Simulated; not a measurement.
# ε₂ of GaN: LDA, PBE and r²SCAN compared

GaN (space group F4̄3m, No. 216); a = 4.507 Å. The same cell was run with LDA, PBE and r²SCAN on 10 × 10 × 10 k-points, from independent transitions between the bands. The plot shows ε₂.

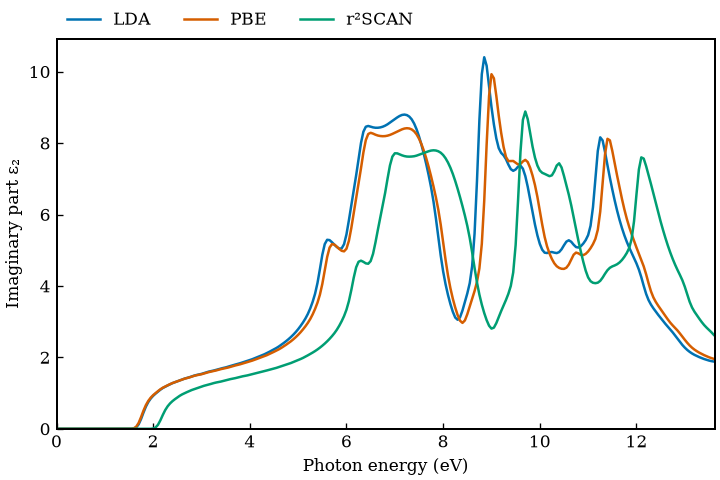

| functional | smallest vertical gap (eV) | ε∞ |
| --- | --- | --- |
| LDA | 1.73 | 6.19 |
| PBE | 1.72 | 6.09 |
| r²SCAN | 2.13 | 5.47 |

r²SCAN opens the widest vertical gap, 2.13 eV, 0.41 eV more than PBE, and has the lowest ε∞. Moved up by 0.70 eV, the curve of PBE stays within 12 % of the tallest peak from that of r²SCAN. Small bumps can be left over from the k-mesh. The attraction between electron and hole is left out; it would move strength to lower energies. Local fields are left out. All of these functionals as a rule give too small a gap.

Unless a measurement is named, the values are calculated.

What the underlying runs cost (SCF and optical response, GaN, 2 atoms, k-mesh 9×9×9, dense mesh 10×10×10), all on 4 threads of Intel Xeon Platinum 8488C (Sapphire Rapids), shared host:

| level | cutoff | wall time |
| --- | --- | --- |
| PBE | 420 eV | 3.1 s |
| LDA | 420 eV | 3.1 s |
| r2SCAN | 500 eV | 4.3 s |
